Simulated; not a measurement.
Run report: HCl, geometry relaxation

System: HCl.
Method: RKS PBE0-D4/def2-TZVP.

Figures and captions count atoms from 1; the log counts them from 0 in places.

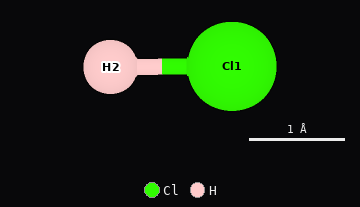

The starting structure (ball-and-stick view, seen on its broad side; atoms are numbered from 1 in the order of the input). Bond lengths as drawn: Cl–H 1.28 Å.

**The input**
```yaml
crystal:
  periodic: [false, false, false]
  atoms:
    - {symbol: Cl, position_ang: [-0.898292, 0.106472, -1.885784]}
    - {symbol: H, position_ang: [0.136180, -0.574629, -2.210963]}
basis:
  gaussian: {orbitals: def2-TZVP}
hamiltonian: {xc: pbe0, dispersion: d4}
relax: {f_tol: 0.005, max_steps: 200}
```

Run on 4 threads of Arm Neoverse V2, 23 GiB of memory available, shared host.

Launch command:
```bash
dft run in.yaml --threads 4 --pin off --events-out ev --progress --plain --max-ram 9574MiB
```

**Log**
```
Functional definition: PBE0
  name "PBE0"
  cite "Adamo & Barone, J. Chem. Phys. 110, 6158 (1999) doi:10.1063/1.478522"
  cite "Perdew, Burke & Ernzerhof, Phys. Rev. Lett. 77, 3865 (1996) doi:10.1103/PhysRevLett.77.3865"
  parent pbe
  parameter a = 0.25
  parameter kappa = 0.804
  parameter beta = 0.06672455060314922
  exchange = (1 - a)*pbe_x(kappa = kappa, mu = beta*pi^2/3) + a*exact_x
  correlation = pbe_c(beta = beta)
312 factors; their error is unknown
mean field evaluation 1: about -12535.0601 eV, gradient 9.4e0 eV
mean field evaluation 2: about -12535.1417 eV, gradient 8.7e0 eV
mean field evaluation 4: about -12535.2778 eV, gradient 2.2e-1 eV
mean field evaluation 8: about -12535.3164 eV, gradient 5.6e-4 eV
mean field -12535.31641226 eV, -460.6643814078 hartree, gradient 4.2e-5 eV, S^2 0.000000; 0 other end points of the search recorded, 0 dependent functions left out
the calculation of the forces begins
reference -12535.31642761 eV, -460.6643819721 hartree; 9, 9 occupied and 34, 34 virtual orbitals, 312 factors
relax step   1: F+E_penalty+E_count = -12535.32099149 eV  Δ(F+E_penalty+E_count) = +0.000e0 eV  max|allowed force component| = 4.339e-2 eV/Å  Δτ_max = 0.0000 Å  (20 SCF iters, accepted)
these checks for a lower state are left out or cut short: starts, cluster_reference, orbital_swaps, neighbouring_geometries, increment
312 factors; their error is unknown
mean field evaluation 16: about -12535.3165 eV, gradient 6.2e-5 eV
mean field -12535.31645046 eV, -460.6643828116 hartree, gradient 6.2e-5 eV, S^2 0.000000; 0 other end points of the search recorded, 0 dependent functions left out
the calculation of the forces begins
reference -12535.31646581 eV, -460.6643833757 hartree; 9, 9 occupied and 34, 34 virtual orbitals, 312 factors
relax step   2: F+E_penalty+E_count = -12535.32102890 eV  Δ(F+E_penalty+E_count) = -3.742e-5 eV  max|allowed force component| = 1.768e-2 eV/Å  Δτ_max = 0.0005 Å  (17 SCF iters, accepted)
these checks for a lower state are left out or cut short: starts, cluster_reference, orbital_swaps, neighbouring_geometries, increment
312 factors; their error is unknown
mean field -12535.31645841 eV, -460.6643831038 hartree, gradient 4.3e-5 eV, S^2 0.000000; 0 other end points of the search recorded, 0 dependent functions left out
the calculation of the forces begins
reference -12535.31647375 eV, -460.6643836677 hartree; 9, 9 occupied and 34, 34 virtual orbitals, 312 factors
relax step   3: F+E_penalty+E_count = -12535.32103631 eV  Δ(F+E_penalty+E_count) = -7.411e-6 eV  max|allowed force component| = 5.133e-5 eV/Å  Δτ_max = 0.0003 Å  (16 SCF iters, accepted)
312 factors; their error is unknown
mean field evaluation 32: about -12535.3165 eV, gradient 5.6e-4 eV
```

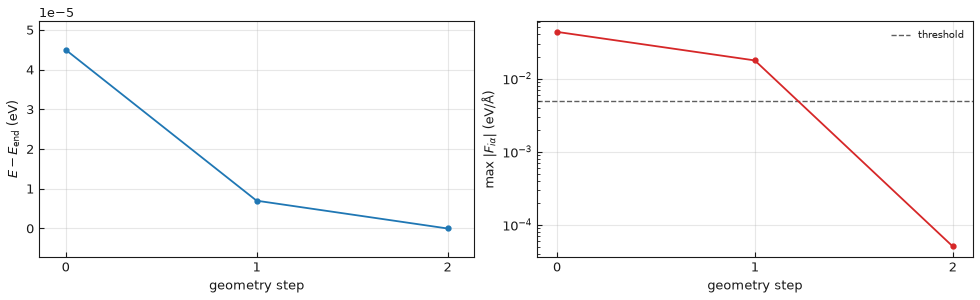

Progress of the relaxation, step by step (the first geometry is step 0 here and step 1 in the log). No atom moves by more than 0.005 Å after the best rigid fit. The energy falls by next to nothing (0.0 eV) in 2 geometry steps. The largest force component goes from 0.043 to under 0.0001 eV/Å.

```
mean field -12535.31645841 eV, -460.6643831038 hartree, gradient 4.3e-5 eV, S^2 0.000000; 1 other end points of the search recorded, 0 dependent functions left out
the calculation of the forces begins
reference -12535.31647375 eV, -460.6643836677 hartree; 9, 9 occupied and 34, 34 virtual orbitals, 312 factors
Total energy: -12535.32105166 eV, -460.6645519027 hartree
Atom 0 at    -0.897618     0.106028    -1.885996 Å, force    -0.000051     0.000034     0.000016 eV/Å
Atom 1 at     0.135506    -0.574185    -2.210751 Å, force     0.000051    -0.000034    -0.000016 eV/Å
Dipole moment:     0.212151    -0.139681    -0.066688 e Å
```

**Trajectory as extended XYZ (Å, eV, eV/Å), 3 frames, from step=1 to step=3**
```
2
Properties=species:S:1:pos:R:3:forces:R:3 step=1 energy=-12535.32099
Cl   -0.8983    0.1065   -1.8858    0.0434  -0.0286  -0.0136
H     0.1362   -0.5746   -2.2110   -0.0434   0.0286   0.0136
2
Properties=species:S:1:pos:R:3:forces:R:3 step=2 energy=-12535.32103
Cl   -0.8979    0.1062   -1.8859    0.0177  -0.0116  -0.0056
H     0.1358   -0.5744   -2.2108   -0.0177   0.0116   0.0056
2
Properties=species:S:1:pos:R:3:forces:R:3 step=3 energy=-12535.32104
Cl   -0.8976    0.1060   -1.8860   -0.0001   0.0000   0.0000
H     0.1355   -0.5742   -2.2108    0.0001   0.0000   0.0000
```

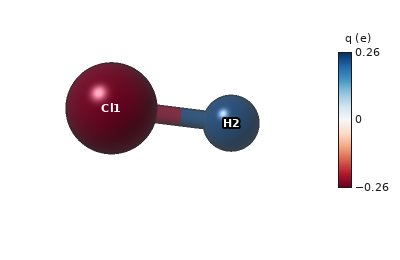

Mulliken charges, as the colour of each atom (ball-and-stick view, seen at an oblique angle; atoms are numbered from 1 in the order of the input; Mulliken charges depend strongly on the basis). By element: Cl −0.25 and H +0.25 e.

**Summary**

| quantity | value |
| --- | --- |
| outcome | converged |
| total energy | −12535.3211 eV |
| mean-field energy | −12535.3165 eV |
| dispersion energy | −0.0046 eV |
| SCF solution under orbital rotations | stable |
| largest force (length of the vector) at the end | under 0.001 eV/Å |
| dipole moment | 1.26 D |
| peak memory | 0.45 GiB |

Timing: the PBE0-D4/def2-TZVP relaxation behind this (2 atoms in its input) took 0.4 s on 4 threads of Arm Neoverse V2. The machine was shared with other jobs. The program was a development build.
